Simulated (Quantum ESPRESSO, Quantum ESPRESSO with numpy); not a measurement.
# MgTe: strain of the first free axis against imposed strain, fitted and tested on a withheld row

System: MgTe, 2 Mg and 2 Te in the cell. From the study “MgTe under biaxial strain, [001] free”.

Method: DFT PBEsol, scalar-relativistic, plane waves, GBRV ultrasoft pseudopotentials (Quantum ESPRESSO 7.5). Settings shared by all rows: cutoff 45 Ry, 6×6×4 k-mesh. Under compression the gap does not follow a straight line: it runs through 0.783, 0.823, 0.865, 0.823 and 0.776 eV. Under tension the gap changes by -70 meV for each per cent of tension (line through 5 points, worst residual 2 meV). Semilocal functionals usually give gaps that are too small, and light masses that are too light along with them. Spin–orbit coupling is left out, which can shift and split bands of the heavier elements. If the crystal is layered, the relaxed spacing and all that follows from it lack the dispersion forces that bind the layers.

In-plane strain imposed, axis [001] free.

Computed values, one withheld:

| imposed strain | strain of the first free axis |
| --- | --- |
| -0.02 | 0.01200 |
| -0.015 | ? |
| -0.01 | 0.00600 |
| -0.005 | 0.00300 |
| 0 | 0.00000 |
| 0.005 | -0.00300 |
| 0.01 | -0.00600 |
| 0.015 | -0.00900 |
| 0.02 | -0.01181 |

**Question.** Choose a law, fit it, and give the withheld strain of the first free axis (imposed strain = -0.015).

**Law.** Within linear elasticity a free axis answers in proportion to the imposed strain x; a constant takes up the residual stress of the start and a quadratic term the anharmonic part. In symbols, η = c0 + c1 x + c2 x².

**Fit.** Least squares on 8 rows gives c0 = -1.7563e-5, c1 = -0.597419 and c2 = 0.228852.

| imposed strain | computed | fit | computed − fit |
| --- | --- | --- | --- |
| -0.02 | 0.01200 | 0.012022 | -0.000022 |
| -0.01 | 0.00600 | 0.005980 | 0.000020 |
| -0.005 | 0.00300 | 0.002975 | 0.000025 |
| 0 | 0.00000 | -0.000018 | 0.000018 |
| 0.005 | -0.00300 | -0.002999 | -0.000001 |
| 0.01 | -0.00600 | -0.005969 | -0.000031 |
| 0.015 | -0.00900 | -0.008927 | -0.000073 |
| 0.02 | -0.01181 | -0.011874 | 0.000064 |

The ratio is c1 = -0.597.

**Prediction.** At imposed strain = -0.015 the law predicts 0.008995. The computed value is 0.00900, within one unit of its last digit of the prediction. The row lies between fitted rows, so this is an interpolation. The miss is of the size of the rounding of the printed values.

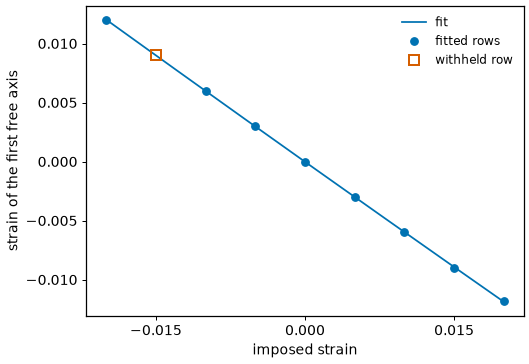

The rows, the fitted law and the withheld row.

Wall times in the study that this comes from, which may hold more runs than are used here (Quantum ESPRESSO's pw.x, PBEsol, MgTe, 4 atoms, cutoff 45 Ry), all on 8 MPI ranks of Arm Neoverse V1, shared host:

| run | k-mesh | dense mesh | runs | wall time |
| --- | --- | --- | --- | --- |
| SCF | 6×6×4 | – | 12 | 6 to 7.6 s each |
| cell relaxation | 6×6×4 | – | 1 | 43 s |
| states at fixed density | 12×12×6 | 12×12×6 | 9 | 12 s each |
| bands at fixed density | – | – | 20 | 4 to 30 s each |

Each time is that of one step. Some steps read the files of earlier runs, which need not all be listed here.

[Hosts, paths, dates, database ids (printed as entryN), source tags and the programs' standing remarks are cut or masked in the printed files.]
